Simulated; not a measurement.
# Atoms in Ca₃SbN

Ca₃SbN (space group R3̄m, No. 166); a = 8.049 Å and c = 23.614 Å. Cell and atoms were relaxed with PBEsol.

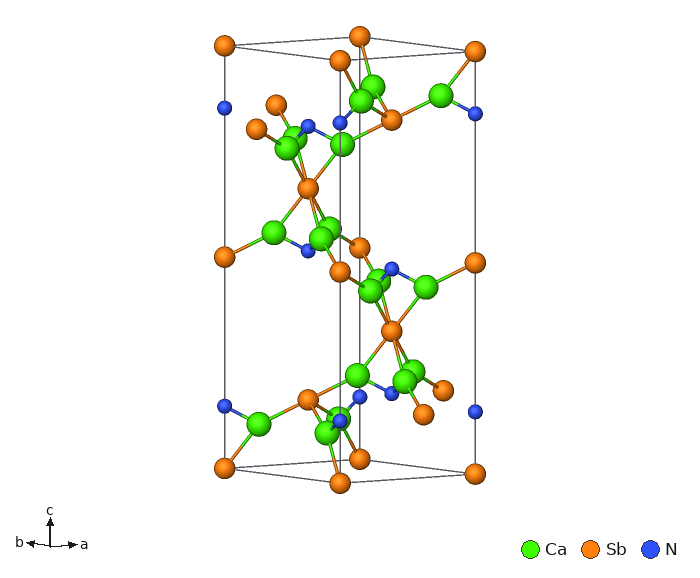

The frame is the conventional cell. Atoms beyond the cell are drawn where they complete the neighbours of those inside.

Each Ca has two Sb and one N neighbours, one at 2.14 Å and two at 3.09–3.15 Å. Each Sb is bound to six Ca. Each N is bound to three Ca. Taken together, the bonds run through the whole crystal in three dimensions.

The conventional cell holds 6 formula units in 1324.9 Å³, which makes a density of 1.93 g/cm³.

Cost of the run (cell relaxation, PBEsol, Ca3SbN, 10 atoms, k-mesh 6×6×6, cutoff 420 eV): 50 s of wall time on 4 threads of Arm Neoverse V1, shared host.
